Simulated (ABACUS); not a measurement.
## Run report: RbBr, band-structure run (part 1 of 2)

System: RbBr (2 atoms in the cell).
Method: Kohn-Sham DFT of a periodic cell, WC, SG15 ONCV 1.2 PBE, no spin polarisation (ABACUS 3.10.1).

The structure derives from an entry of the Crystallography Open Database.

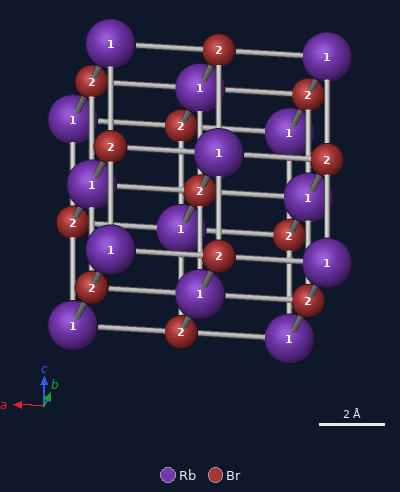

The input geometry (ball-and-stick view of the cell 4 times as large as that of the calculation, set on its symmetry axes, seen at an oblique angle; atoms are numbered from 1 in the order of the input).

The input
```
INPUT_PARAMETERS
suffix              RbBr
calculation         scf
basis_type          pw
pseudo_dir          ./
latname             fcc
symmetry            1
dft_functional      wc
ecutwfc             60
pseudo_rcut         10
nspin               1
nbands              18
ks_solver           dav
smearing_method     fd
smearing_sigma      0.00367493
scf_thr             1e-08
scf_nmax            100
mixing_type         broyden
mixing_beta         0.7
cal_force           1
cal_stress          1
out_chg             1
kpar                4
```

File STRU
```
ATOMIC_SPECIES
Rb 85.4678 Rb_ONCV_PBE-1.2.upf
Br 79.9040 Br_ONCV_PBE-1.2.upf

LATTICE_CONSTANT
12.9521828582

ATOMIC_POSITIONS
Direct

Rb
0.0
1
0.0000000000 0.0000000000 0.0000000000 1 1 1

Br
0.0
1
0.5000000000 0.5000000000 0.5000000000 1 1 1
```

File KPT
```
K_POINTS
0
Gamma
6 6 6 0 0 0
```

Launch command:
```bash
OMP_NUM_THREADS=1 mpirun -np 4 abacus > log
```

Log
```
ABACUS v3.10.1

               Atomic-orbital Based Ab-initio Computation at UStc

 ------------------------------------------------------------------------------------

 READING GENERAL INFORMATION
                           global_out_dir = OUT.RbBr/
                           global_in_card = INPUT
                               pseudo_dir = ./
                              orbital_dir =
                                    DSIZE = 4
                                    GSIZE = 1

 READING UNITCELL INFORMATION
                                    ntype = 2
                  lattice constant (Bohr) = 12.9522
              lattice constant (Angstrom) = 6.854

 READING ATOM TYPE 1
                               atom label = Rb
                      L=0, number of zeta = 1
                      L=1, number of zeta = 1
                      L=2, number of zeta = 1
             number of atom for this type = 1

 READING ATOM TYPE 2
                               atom label = Br
                      L=0, number of zeta = 1
                      L=1, number of zeta = 1
                      L=2, number of zeta = 1
             number of atom for this type = 1

                        TOTAL ATOM NUMBER = 2
DIRECT COORDINATES
    atom                   x                   y                   z     mag                  vx                  vy                  vz
taud_Rb1            0.0000000000        0.0000000000        0.0000000000  0.0000        0.0000000000        0.0000000000        0.0000000000
taud_Br1            0.5000000000        0.5000000000        0.5000000000  0.0000        0.0000000000        0.0000000000        0.0000000000

                          Volume (Bohr^3) = 543.211
                             Volume (A^3) = 80.4955

 Lattice vectors: (Cartesian coordinate: in unit of a_0)
                 -0.5                  +0                +0.5
                   +0                +0.5                +0.5
                 -0.5                +0.5                  +0
 Reciprocal vectors: (Cartesian coordinate: in unit of 2 pi/a_0)
                   -1                  -1                  +1
                   +1                  +1                  +1
                   -1                  +1                  -1
 The esolver type has been set to : ksdft_pw

                PAO radial cut off (Bohr) = 10

 Read in pseudopotential file is Rb_ONCV_PBE-1.2.upf
                     pseudopotential type = NC
          exchange-correlation functional = PBE
                 nonlocal core correction = 0
                        valence electrons = 9
                                     lmax = 2
                           number of zeta = 0
                     number of projectors = 6
                           L of projector = 0
                           L of projector = 0
                           L of projector = 1
                           L of projector = 1
                           L of projector = 2
                           L of projector = 2
 XC functional updated to : wc
          exchange-correlation functional = WC
                PAO radial cut off (Bohr) = 10

 Read in pseudopotential file is Br_ONCV_PBE-1.2.upf
                     pseudopotential type = NC
          exchange-correlation functional = PBE
                 nonlocal core correction = 0
                        valence electrons = 7
                                     lmax = 2
                           number of zeta = 0
                     number of projectors = 6
                           L of projector = 0
                           L of projector = 0
                           L of projector = 1
                           L of projector = 1
                           L of projector = 2
                           L of projector = 2
 XC functional updated to : wc
          exchange-correlation functional = WC
     initial pseudo atomic orbital number = 0

 SETUP THE ELECTRONS NUMBER
            electron number of element Rb = 9
      total electron number of element Rb = 9
            electron number of element Br = 7
      total electron number of element Br = 7
            AUTOSET number of electrons:  = 16
                           occupied bands = 8
                                   NBANDS = 18
                                   NLOCAL = 18

%%%%%%%%%%%%%%%%%%%%%%%%%%%%%%%%%%%%%%%%%%%%%%%%%%%%%%%%%%%%%%%%%%%%%%%%%%%%%%%%%%%%%%%%%%%%%%%%%%%%%%%%%%
 Warning: the number of valence electrons in pseudopotential > 1 for Rb: [Kr] 5s1
 Pseudopotentials with additional electrons can yield (more) accurate outcomes, but may be less efficient.
 If you're confident that your chosen pseudopotential is appropriate, you can safely ignore this warning.
%%%%%%%%%%%%%%%%%%%%%%%%%%%%%%%%%%%%%%%%%%%%%%%%%%%%%%%%%%%%%%%%%%%%%%%%%%%%%%%%%%%%%%%%%%%%%%%%%%%%%%%%%%

 SETUP THE PLANE WAVE BASIS
 energy cutoff for charge/potential (unit:Ry) = 240
            fft grid for charge/potential = [ 45, 45, 45 ]
                        fft grid division = [ 1, 1, 1 ]
        big fft grid for charge/potential = [ 45, 45, 45 ]
                                     nbxx = 91125
                                     nrxx = 91125

 SETUP PLANE WAVES FOR CHARGE/POTENTIAL
                    number of plane waves = 34327
                         number of sticks = 1393

 PARALLEL PW FOR CHARGE/POTENTIAL
     PROC   COLUMNS(POT)             PW
        1           1393          34327
 --------------- sum -------------------
        1           1393          34327
                            number of |g| = 342
                                  max |g| = 1019
                                  min |g| = 0

----------- Double Check Mixing Parameters Begin ------------
mixing_type: broyden
mixing_beta: 0.7
mixing_gg0: 1
mixing_gg0_min: 0.1
mixing_ndim: 8
----------- Double Check Mixing Parameters End ------------

 LATTICE VECTORS: (CARTESIAN COORDINATE: IN UNIT OF A0)
                 -0.5                  +0                +0.5
                   +0                +0.5                +0.5
                 -0.5                +0.5                  +0
                       right hand lattice = 1
                                   NORM_A = 0.707107
                                   NORM_B = 0.707107
                                   NORM_C = 0.707107
                           ALPHA (DEGREE) = 60
                           BETA  (DEGREE) = 60
                           GAMMA (DEGREE) = 60

 The lattice vectors have been changed (STRU_SIMPLE.cif)

(for optimal symmetric configuration:)
                             BRAVAIS TYPE = 3
                     BRAVAIS LATTICE NAME = 03. Cubic F (face-centered)
                                    ibrav = 3
                                    IBRAV = 3
                                  BRAVAIS = FACE CENTERED CUBIC
                       LATTICE CONSTANT A = 1
Original cell was already a primitive cell.
                        ROTATION MATRICES = 48
              PURE POINT GROUP OPERATIONS = 48
                   SPACE GROUP OPERATIONS = 48
                              POINT GROUP = O_h
               POINT GROUP IN SPACE GROUP = O_h

 SETUP K-POINTS
                                    nspin = 1
                   Input type of k points = Monkhorst-Pack(Gamma)
                                   nkstot = 216
                       right hand lattice = 1
(for reciprocal lattice: )
                             BRAVAIS TYPE = 2
                     BRAVAIS LATTICE NAME = 02. Cubic I (body-centered)
                                    ibrav = 2
                       right hand lattice = 1
(for k-lattice: )
                             BRAVAIS TYPE = 2
                     BRAVAIS LATTICE NAME = 02. Cubic I (body-centered)
                                    ibrav = 2
                       right hand lattice = 1
                        ROTATION MATRICES = 48
                               nkstot_ibz = 16
K-POINTS REDUCTION ACCORDING TO SYMMETRY
     IBZ    DIRECT_X    DIRECT_Y    DIRECT_Z  WEIGHT  ibz2bz
       1  0.00000000  0.00000000  0.00000000  0.0046       0
       2  0.16666667  0.16666667  0.16666667  0.0370       1
       3  0.33333333  0.33333333  0.33333333  0.0370       2
       4  0.50000000  0.50000000  0.50000000  0.0185       3
       5  0.16666667  0.16666667  0.00000000  0.0278       7
       6  0.33333333  0.33333333  0.16666667  0.1111       8
       7  0.50000000  0.50000000  0.33333333  0.1111       9
       8  0.50000000  0.33333333  0.33333333  0.1111      10
       9  0.33333333  0.16666667  0.16666667  0.0556      11
      10  0.33333333  0.33333333  0.00000000  0.0278      14
      11  0.50000000  0.50000000  0.16666667  0.1111      15
      12 -0.33333333  0.33333333  0.33333333  0.0556      16
      13  0.50000000  0.50000000  0.00000000  0.0139      21
      14  0.50000000  0.33333333  0.16666667  0.1111      51
      15  0.50000000  0.33333333 -0.33333333  0.1111      52
      16  0.50000000  0.33333333 -0.16666667  0.0556      58

                               nkstot now = 16
[... K-POINTS DIRECT COORDINATES: 16 rows ...]

           k-point number in this process = 4
       minimum distributed K point number = 4
[... stars of the k points ...]

[... K-POINTS CARTESIAN COORDINATES: 4 rows ...]

[... K-POINTS DIRECT COORDINATES: 4 rows ...]

 SETUP PLANE WAVES FOR WAVE FUNCTIONS
     energy cutoff for wavefunc (unit:Ry) = 60
              fft grid for wave functions = [ 45, 45, 45 ]
                    number of plane waves = 5029
                         number of sticks = 379

 PARALLEL PW FOR WAVE FUNCTIONS
     PROC   COLUMNS(POT)             PW
        1            379           5029
 --------------- sum -------------------
        1            379           5029

 SETUP NONLOCAL PSEUDOPOTENTIALS IN PLANE WAVE BASIS
 Rb non-local projectors:
 projector 1 L=0
 projector 2 L=0
 projector 3 L=1
 projector 4 L=1
 projector 5 L=2
 projector 6 L=2
 Br non-local projectors:
 projector 1 L=0
 projector 2 L=0
 projector 3 L=1
 projector 4 L=1
 projector 5 L=2
 projector 6 L=2
      TOTAL NUMBER OF NONLOCAL PROJECTORS = 36

 Init Non-Local PseudoPotential table :
 Init Non-Local-Pseudopotential done.

                                     npwx = 4314

 -------------------------------------------
 SELF-CONSISTENT
 -------------------------------------------
                                 init_chg = atomic

 PW ALGORITHM --------------- ION=   1  ELEC=   1--------------------------------
 Notice: Threshold on eigenvalues was too large.
 hsover_error=0.16 > DRHO=0.152397
 Origin diag ethr = 0.01
 New diag ethr = 0.000952481

 Density error is 0.153627688001
                          Error Threshold = 0.000952480893135
----------------------------------------------------------
     Energy           Rydberg                 eV
----------------------------------------------------------
 E_KohnSham     -76.0088553469       -1034.1535311751
 E_Harris       -76.7104373752       -1043.6990443752
 E_Fermi        0.2254190895         3.0669840550
----------------------------------------------------------
```
